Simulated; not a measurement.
# Mode Grüneisen parameters of KI

KI, cubic, space group Fm3̄m (No. 225), a = 6.945 Å. Phonons computed with PBE+D3(BJ) in Quantum ESPRESSO and phonopy from the forces in 2 × 2 × 2 supercells with displaced atoms (a plane-wave cutoff of 544 eV and 4 × 4 × 4 k-points for the unit cell).

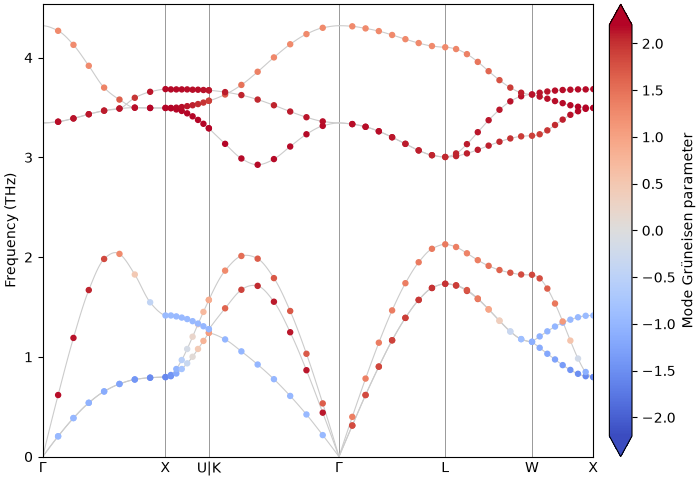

The Grüneisen parameter of a mode, −d ln ω / d ln V, tells how its frequency responds to a change of volume; here it comes from phonons at 98.0 and 102.0 % of the volume. Apart from Γ itself it runs on this path from −1.57 (at X, 0.80 THz) to 2.20 (at X, 3.50 THz). 23 % of the points are negative: these modes stiffen as the crystal expands, and where they dominate, at low temperature, they can make it contract on heating.

Measured cost of this study's runs, whether or not they are used above (PBE+D3(BJ), KI, cutoff 40 Ry), on shared hosts:

| program | run | atoms | k-mesh | supercell | hardware | runs | wall time |
| --- | --- | --- | --- | --- | --- | --- | --- |
| Quantum ESPRESSO's pw.x | SCF | 2 | 4×4×4 | – | 4 MPI ranks of Intel Xeon Platinum 8259CL at 2.50GHz (Skylake/Cascade Lake) | 1 | 5.9 s |
| Quantum ESPRESSO's pw.x | cell relaxation | 2 | 6×6×6 | – | 4 MPI ranks of Intel Xeon Platinum 8259CL at 2.50GHz (Skylake/Cascade Lake) | 1 | 49 s |
| Quantum ESPRESSO's pw.x | SCF | 2 | 8×8×8 | – | 4 MPI ranks of Intel Xeon Platinum 8259CL at 2.50GHz (Skylake/Cascade Lake) | 6 | 14 to 17 s each |
| Quantum ESPRESSO's d3hess.x | Hessian of the dispersion term | 2 | 8×8×8 | – | 1 thread of Intel Xeon Platinum 8259CL at 2.50GHz (Skylake/Cascade Lake) | 6 | 2.3 to 2.6 s each |
| Quantum ESPRESSO's ph.x | phonons by linear response | 2 | 8×8×8 | – | 4 MPI ranks of Intel Xeon Platinum 8259CL at 2.50GHz (Skylake/Cascade Lake) | 6 | 2.5 to 3 min each |
| Quantum ESPRESSO's pw.x | SCF | 16 in the unit cell | 2×2×2 | 2×2×2 | 2 MPI ranks of Intel Xeon Platinum 8259CL at 2.50GHz (Skylake/Cascade Lake) | 7 | 5.4 to 7.8 min each |

Each time is that of one step. Some steps read the files of earlier runs, which need not all be listed here.

[This study's Quantum ESPRESSO runs used version 7.5.]
